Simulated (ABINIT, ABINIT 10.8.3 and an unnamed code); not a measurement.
## TlBr (Fm-3m): one GW calculation in two programs

Wanted: a cross-check of GW on TlBr (Fm-3m) between programs and kinds of potentials.

Main program and level: ABINIT 10.8.3 and the unnamed code; LDA and many-body steps on it, plane waves.

## (1) Starting point

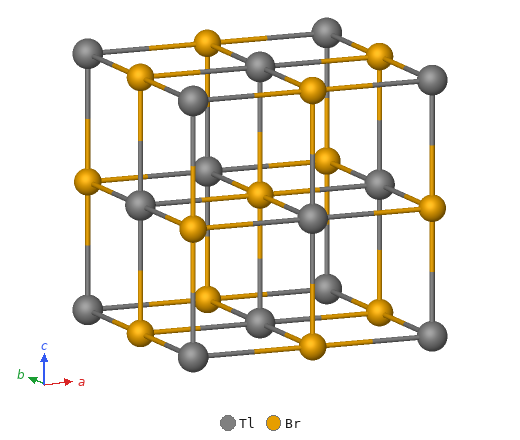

Start, viewed slightly off an axis; thallium grey, bromine orange. This picture shows the conventional cell, with its axes. Some periodic images of atoms are drawn too.

The cell and positions are those that the Materials Project relaxed with its own functionals (PBE, PBE+U or r2SCAN), kept fixed. This is not the form that TlBr usually takes at ambient conditions. Spin-orbit coupling is left out unless a step names it.

## (2) Empty states on the mesh, 4×4×4 mesh, 240 bands

This step: ABINIT 10.8.3; DFT, LDA, plane waves, norm-conserving pseudopotentials.

The sums over transitions need many empty states on a uniform mesh; this step solves for them.

run.abi

```
acell 3*1.0 Angstrom
rprim 
  0.000000000000 3.342041763500 3.342041763500
  3.342041763500 -0.000000000000 3.342041763500
  3.342041763500 3.342041763500 0.000000000000
ntypat 2
znucl 81 35
natom 2
typat 1 2
xred 
  0.000000000000 0.000000000000 0.000000000000
  0.500000000000 0.500000000000 0.500000000000
pp_dirpath "pseudos"
pseudos "Tl.upf, Br.upf"
ecut 27
ngkpt 4 4 4
nshiftk 1
shiftk 0 0 0
kptopt 1
chksymbreak 0
irdden 1
istwfk *1
nband 240
prtvol 0
optdriver 6
gwr_task "HDIAGO"
paral_kgb 0
occopt 1
indata_prefix "in"
outdata_prefix "out"
tmpdata_prefix "tmp"
```

On the command line:

```bash
> OMP_NUM_THREADS=1 mpirun -n 4 abinit run.abi > log
```

What it wrote:

```text
.Version 10.8.3 of ABINIT. v10.8.2 released Aug 2026.

 Symmetries : space group Fm -3 m (#225); Bravais cF (face-center cubic)
[... echo of the input left out ...]
== DATASET  1 ==================================================================
-   mpi_nproc: 4, omp_nthreads: 1 (-1 if OMP is not activated)

--- !DatasetInfo
iteration_state: {dtset: 1, }
dimensions: {natom: 2, nkpt: 8, mband: 240, nsppol: 1, nspinor: 1, nspden: 1, mpw: 3389, }
cutoff_energies: {ecut:  27.0, pawecutdg:  -1.0, }
[...]
Direct band gap semiconductor
 Fundamental gap:     1.960 (eV)
   VBM:     0.887 (eV) at k: [ 5.0000E-01,  0.0000E+00,  0.0000E+00]
   CBM:     2.847 (eV) at k: [ 5.0000E-01,  0.0000E+00,  0.0000E+00]
 Direct gap:         1.960 (eV) at k: [ 5.0000E-01,  0.0000E+00,  0.0000E+00]

== END DATASET(S) ==============================================================
================================================================================

 -outvars: echo values of variables after computation  --------
           etotal      0.0000000000E+00
            nband         240
             nkpt           8
          spgroup         225
 [... the other variables as echoed above ...]

 Calculation completed.
```

Run time: 95 s. Hardware: 4 MPI ranks of Arm Neoverse N1, shared host; peak memory 2.7 GiB; 6.3 min of CPU time.

Numbers from this step:

```
gap                                                           : 1.960 eV
k of the valence top                                          : 0.5, 0, 0
k of the conduction bottom                                    : 0.5, 0, 0
least direct gap                                              : 1.960 eV
k points computed                                             : 8
lowest point of the top converged band, above the valence top : 113.2407 eV
```

On this mesh the gap is 1.960 eV.

The density comes from a self-consistent run that is not shown.

## (3) Screening, 4×4×4 mesh, 100 bands, screening to 141.5 eV

The RPA dielectric matrix is built and inverted for each q.

This step: RPA screening on LDA, plane waves, norm-conserving pseudopotentials.

Changes to run.abi since step 2:

```diff
@@ -20,10 +20,11 @@
 chksymbreak 0
-irdden 1
 istwfk *1
-nband 240
-prtvol 0
-optdriver 6
-gwr_task "HDIAGO"
-paral_kgb 0
 occopt 1
+irdwfk 1
+optdriver 3
+nband 100
+ecuteps 5.2
+inclvkb 2
+awtr 1
+symchi 1
 indata_prefix "in"
```

What it wrote:

```text
.Version 10.8.3 of ABINIT. v10.8.2 released Aug 2026.

 Symmetries : space group Fm -3 m (#225); Bravais cF (face-center cubic)
[... echo of the input left out ...]
== DATASET  1 ==================================================================
-   mpi_nproc: 4, omp_nthreads: 1 (-1 if OMP is not activated)

--- !DatasetInfo
iteration_state: {dtset: 1, }
dimensions: {natom: 2, nkpt: 8, mband: 100, nsppol: 1, nspinor: 1, nspden: 1, mpw: 3389, }
cutoff_energies: {ecut:  27.0, pawecutdg:  -1.0, }
electrons: {nelect:   2.00000000E+01, charge:   0.00000000E+00, occopt:   1.00000000E+00, tsmear:   1.00000000E-02, }

 SCREENING: Calculation of the susceptibility and dielectric matrices

 Based on a program developped by R.W. Godby, V. Olevano, G. Onida, and L. Reining.
 Incorporated in ABINIT by V. Olevano, G.-M. Rignanese, and M. Torrent.
.Using double precision arithmetic ; gwpc =  8

[... cell and pseudopotentials left out ...]
--------------------------------------------------------------------------------

 ==== K-mesh for the wavefunctions ====
 Number of points in the irreducible wedge :     8
[... list of points left out ...]
 Together with 48 symmetry operations and time-reversal symmetry
 yields    64 points in the full Brillouin Zone.

 ==== Q-mesh for the screening function ====
 Number of points in the irreducible wedge :     8
[... list of points left out ...]
 Together with 48 symmetry operations and time-reversal symmetry
 yields    64 points in the full Brillouin Zone.

 setmesh: FFT mesh size selected  =    30x   30x   30
          total number of points  =        27000

 vcoul_init : cutoff-mode = AUXILIARY_FUNCTION
 q-points for optical limit:   1
     1)      0.000010    0.000020    0.000030

- screening: taking advantage of time-reversal symmetry
- Maximum band index for partially occupied states nbvw = 10
- Remaining bands to be divided among processors   nbcw = 90
- Number of bands treated by each node ~22

 Number of electrons calculated from density =   20.0000; Expected =   20.0000
 average of density, n =  0.039698
 r_s =    1.8185
 omega_plasma =   19.2194 [eV]

 calculating chi0 at frequencies [eV] :
  1    0.000000E+00    0.000000E+00
  2    0.000000E+00    1.921939E+01

--------------------------------------------------------------------------------
  q-point number  1        q = ( 0.000000, 0.000000, 0.000000) [r.l.u.]
--------------------------------------------------------------------------------
[... chi0 elements left out ...]
 For q-point:  0.000010 0.000020 0.000030
  dielectric constant =   5.1709
  dielectric constant without local fields =   6.2737

  Average fulfillment of the sum rule on Im[epsilon] for q-point    1 :     87.34  [%]
[... wings left out ...]
  q-point number  2        q = ( 0.250000, 0.000000, 0.000000) [r.l.u.]
--------------------------------------------------------------------------------
[... chi0 elements left out ...]
  Average fulfillment of the sum rule on Im[epsilon] for q-point    2 :    114.53  [%]

 [... 6 further q-points ...]
```

Run time: 52 s. Hardware: 4 MPI ranks; peak memory 0.86 GiB; 3.5 min of CPU time.

Numbers from this step:

| Quantity | Value |
| --- | --- |
| ε∞ with local fields, on this mesh, along the program's q direction | 5.171 |
| the same without local fields | 6.274 |
| plasma frequency | 19.22 eV |
| plane waves in the screening matrix | 283 |

Local fields lower ε∞ by 18 %.

## (4) ABINIT, norm-conserving, Godby-Needs plasmon pole

The self-energy is evaluated for the states that the input lists, and the levels follow from it, in one-shot runs by the linearised quasiparticle equation.

This step: G0W0 on LDA, plane waves, norm-conserving pseudopotentials.

Changes to run.abi since step 3:

```diff
@@ -23,8 +23,17 @@
 irdwfk 1
-optdriver 3
+optdriver 4
 nband 100
+gwcalctyp 0
+ecutsigx 27
+symsigma 1
+nkptgw 2
+kptgw 
+  0.5000000000 0.0000000000 0.0000000000
+  0.0000000000 0.0000000000 0.0000000000
+bdgw 
+  8 13
+  8 13
 ecuteps 5.2
-inclvkb 2
-awtr 1
-symchi 1
+irdscr 1
+ppmodel 1
 indata_prefix "in"
```

What it wrote:

```text
.Version 10.8.3 of ABINIT. v10.8.2 released Aug 2026.

 Symmetries : space group Fm -3 m (#225); Bravais cF (face-center cubic)
[... echo of the input left out ...]
== DATASET  1 ==================================================================
-   mpi_nproc: 4, omp_nthreads: 1 (-1 if OMP is not activated)

--- !DatasetInfo
iteration_state: {dtset: 1, }
dimensions: {natom: 2, nkpt: 8, mband: 100, nsppol: 1, nspinor: 1, nspden: 1, mpw: 3389, }
cutoff_energies: {ecut:  27.0, pawecutdg:  -1.0, }
electrons: {nelect:   2.00000000E+01, charge:   0.00000000E+00, occopt:   1.00000000E+00, tsmear:   1.00000000E-02, }

 SIGMA: Calculation of the GW corrections

 Based on a program developped by R.W. Godby, V. Olevano, G. Onida, and L. Reining.
 Incorporated in ABINIT by V. Olevano, G.-M. Rignanese, and M. Torrent.
.Using double precision arithmetic ; gwpc =  8

[... cell and pseudopotentials left out ...]
--------------------------------------------------------------------------------

 ==== K-mesh for the wavefunctions ====
 Number of points in the irreducible wedge :     8
[... list of points left out ...]
 Together with 48 symmetry operations and time-reversal symmetry
 yields    64 points in the full Brillouin Zone.

 ==== Q-mesh for screening function ====
 Number of points in the irreducible wedge :     8
[... list of points left out ...]
 Together with 48 symmetry operations and time-reversal symmetry
 yields    64 points in the full Brillouin Zone.

 vcoul_init : cutoff-mode = AUXILIARY_FUNCTION
 q-points for optical limit:   1
     1)      0.000010    0.000020    0.000030
 setmesh: FFT mesh size selected  =    45x   45x   45
          total number of points  =        91125

 Number of electrons calculated from density =   20.0000; Expected =   20.0000
 average of density, n =  0.039698
 r_s =    1.8185
 omega_plasma =   19.2194 [eV]

 === KS Band Gaps ===
  >>>> For spin  1
   Minimum direct gap =   1.9599 [eV], located at k-point      :   0.5000  0.0000  0.0000
   Fundamental gap    =   1.9599 [eV], Top of valence bands at :   0.5000  0.0000  0.0000
                                       Bottom of conduction at :   0.5000  0.0000  0.0000
 SIGMA fundamental parameters:
 PLASMON POLE MODEL  1
 number of plane-waves for SigmaX                 3383
 number of plane-waves for SigmaC and W            283
 number of plane-waves for wavefunctions          3383
 number of bands                                   100
 number of independent spin polarizations            1
 number of spinorial components                      1
 number of k-points in IBZ                           8
 number of q-points in IBZ                           8
 number of symmetry operations                      48
 number of k-points in BZ                           64
 number of q-points in BZ                           64
 number of frequencies for dSigma/dE                 9
 frequency step for dSigma/dE [eV]                0.25
 number of omega for Sigma on real axis              0
 max omega for Sigma on real axis  [eV]           0.00
 zcut for avoiding poles [eV]                     0.10

 EPSILON^-1 parameters (SCR file):
 dimension of the eps^-1 matrix on file            283
 dimension of the eps^-1 matrix used               283
 number of plane-waves for wavefunctions          3383
 number of bands                                   100
 number of q-points in IBZ                           8
 number of frequencies                               2
 number of real frequencies                          1
 number of imag frequencies                          1

 matrix elements of self-energy operator (all in [eV])

 Perturbative Calculation

--- !SelfEnergy_ee
iteration_state: {dtset: 1, }
kpoint     : [   0.500,    0.000,    0.000, ]
spin       : 1
KS_gap     :    1.960
QP_gap     :    3.291
Delta_QP_KS:    1.331
data: !SigmaeeData |
     Band     E0 <VxcDFT>   SigX SigC(E0)      Z dSigC/dE  Sig(E)    E-E0       E
        8  -0.517 -12.650 -16.233   2.548   0.777  -0.288 -13.454  -0.804  -1.321
        9  -0.517 -12.650 -16.233   2.548   0.777  -0.288 -13.454  -0.804  -1.321
       10   0.887 -13.283 -15.695   1.365   0.792  -0.262 -14.113  -0.829   0.057
       11   2.847  -8.207  -4.925  -2.673   0.824  -0.214  -7.705   0.502   3.348
       12   4.904  -9.237  -5.683  -2.786   0.817  -0.224  -8.610   0.628   5.531
       13   4.904  -9.237  -5.683  -2.786   0.817  -0.224  -8.610   0.628   5.531

--- !SelfEnergy_ee
iteration_state: {dtset: 1, }
kpoint     : [   0.000,    0.000,    0.000, ]
spin       : 1
KS_gap     :    7.607
QP_gap     :    9.197
Delta_QP_KS:    1.589
data: !SigmaeeData |
     Band     E0 <VxcDFT>   SigX SigC(E0)      Z dSigC/dE  Sig(E)    E-E0       E
[...]
11   6.931 -10.130  -6.056  -3.198   0.801  -0.248  -9.429   0.702   7.633
       12   6.931 -10.130  -6.056  -3.198   0.801  -0.248  -9.429   0.702   7.633
       13   6.931 -10.130  -6.056  -3.198   0.801  -0.248  -9.429   0.702   7.633

== END DATASET(S) ==============================================================
================================================================================

 -outvars: echo values of variables after computation  --------
           etotal      0.0000000000E+00
            nband         100
             nkpt           8
          spgroup         225
 [... the other variables as echoed above ...]

 Calculation completed.
```

It took 26 s on 4 MPI ranks; peak memory 0.93 GiB; 1.7 min of CPU time.

This step gave:

| Quantity | Value |
| --- | --- |
| G0W0 gap on the points computed | 3.291 eV |
| starting gap on the mesh | 1.960 eV |
| k of the valence top | 0.5, 0, 0 |
| k of the conduction bottom | 0.5, 0, 0 |
| Z at the valence top | 0.792 |
| Z at the conduction bottom | 0.824 |
| least direct G0W0 gap on the computed points | 3.291 eV |

The gap on the mesh goes from 1.96 eV to 3.29 eV, a correction of +1.33 eV.

## (5) Screening, 4×4×4 mesh, 100 bands, screening to 141.5 eV

This step: RPA screening on LDA, plane waves, norm-conserving pseudopotentials.

Changes to run.abi since step 4:

```diff
@@ -23,17 +23,14 @@
 irdwfk 1
-optdriver 4
+optdriver 3
 nband 100
-gwcalctyp 0
-ecutsigx 27
-symsigma 1
-nkptgw 2
-kptgw 
-  0.5000000000 0.0000000000 0.0000000000
-  0.0000000000 0.0000000000 0.0000000000
-bdgw 
-  8 13
-  8 13
 ecuteps 5.2
-irdscr 1
-ppmodel 1
+inclvkb 2
+awtr 1
+symchi 1
+gwcalctyp 2
+nfreqre 16
+freqremax 40 eV
+nfreqim 8
+spmeth 1
+nomegasf 120
 indata_prefix "in"
```

What it wrote:

```text
.Version 10.8.3 of ABINIT. v10.8.2 released Aug 2026.

 Symmetries : space group Fm -3 m (#225); Bravais cF (face-center cubic)
[... echo of the input left out ...]
== DATASET  1 ==================================================================
-   mpi_nproc: 4, omp_nthreads: 1 (-1 if OMP is not activated)

--- !DatasetInfo
iteration_state: {dtset: 1, }
dimensions: {natom: 2, nkpt: 8, mband: 100, nsppol: 1, nspinor: 1, nspden: 1, mpw: 3389, }
cutoff_energies: {ecut:  27.0, pawecutdg:  -1.0, }
electrons: {nelect:   2.00000000E+01, charge:   0.00000000E+00, occopt:   1.00000000E+00, tsmear:   1.00000000E-02, }

 SCREENING: Calculation of the susceptibility and dielectric matrices

 Based on a program developped by R.W. Godby, V. Olevano, G. Onida, and L. Reining.
 Incorporated in ABINIT by V. Olevano, G.-M. Rignanese, and M. Torrent.
.Using double precision arithmetic ; gwpc =  8

[... cell and pseudopotentials left out ...]
--------------------------------------------------------------------------------

 ==== K-mesh for the wavefunctions ====
 Number of points in the irreducible wedge :     8
[... list of points left out ...]
 Together with 48 symmetry operations and time-reversal symmetry
 yields    64 points in the full Brillouin Zone.

 ==== Q-mesh for the screening function ====
 Number of points in the irreducible wedge :     8
[... list of points left out ...]
 Together with 48 symmetry operations and time-reversal symmetry
 yields    64 points in the full Brillouin Zone.

 setmesh: FFT mesh size selected  =    30x   30x   30
          total number of points  =        27000

 vcoul_init : cutoff-mode = AUXILIARY_FUNCTION
 q-points for optical limit:   1
     1)      0.000010    0.000020    0.000030

- screening: taking advantage of time-reversal symmetry
- Maximum band index for partially occupied states nbvw = 10
- Remaining bands to be divided among processors   nbcw = 90
- Number of bands treated by each node ~22

 Number of electrons calculated from density =   20.0000; Expected =   20.0000
 average of density, n =  0.039698
 r_s =    1.8185
 omega_plasma =   19.2194 [eV]

 calculating chi0 at frequencies [eV] :
  1    0.000000E+00    0.000000E+00
  2    2.666667E+00    0.000000E+00
  3    5.333333E+00    0.000000E+00
[...]
23    0.000000E+00    4.894843E+01
 24    0.000000E+00    6.891992E+01

--------------------------------------------------------------------------------
  q-point number  1        q = ( 0.000000, 0.000000, 0.000000) [r.l.u.]
--------------------------------------------------------------------------------
[... chi0 elements left out ...]
  [... further frequencies ...]

 No. of calculated frequencies >  15, stop printing
 For q-point:  0.000010 0.000020 0.000030
  dielectric constant =   5.2131
  dielectric constant without local fields =   6.3245

  Average fulfillment of the sum rule on Im[epsilon] for q-point    1 :     87.35  [%]
[... wings left out ...]
  q-point number  2        q = ( 0.250000, 0.000000, 0.000000) [r.l.u.]
--------------------------------------------------------------------------------
[... chi0 elements left out ...]
  [... further frequencies ...]

 No. of calculated frequencies >  15, stop printing
  Average fulfillment of the sum rule on Im[epsilon] for q-point    2 :    114.54  [%]

 [... 6 further q-points ...]
```

Elapsed: 1.8 min, on 4 MPI ranks; peak memory 1.2 GiB; 7.1 min of CPU time.

This step gave:

```yaml
eps_infinity_with_local_fields_on_this_mesh_along_the_program_s_q_direction: 5.213
the_same_without_local_fields: 6.324
plasma_frequency: 19.22 eV
plane_waves_in_the_screening_matrix: 283
```

(Continued in part 2 of 2.)

[Paths, hosts, dates, memory and timing lines, banners, echoed tables and standing remarks are left out of the program output.]

[Logs are printed without paths, hosts, clocks, repeated set-up lines and the standing remarks that a program may print on its own settings, such as how far it seeks lower states.]

[Runs of the session that timed out or met a known fault of the program may be left out.]

[Hosts, paths, dates, database ids (printed as entryN), source tags and the programs' standing remarks are cut or masked in the printed files.]

[G0W0 gaps are taken among the corrected bands and points alone; a level outside them can change the order at an edge.]

[Where the unnamed code stands beside ABINIT at settings called matched, ABINIT's density can come from a denser mesh and the files from another edition; pairs whose starting gaps differed by over 0.03 eV were left out, so agreement reads better than it is.]
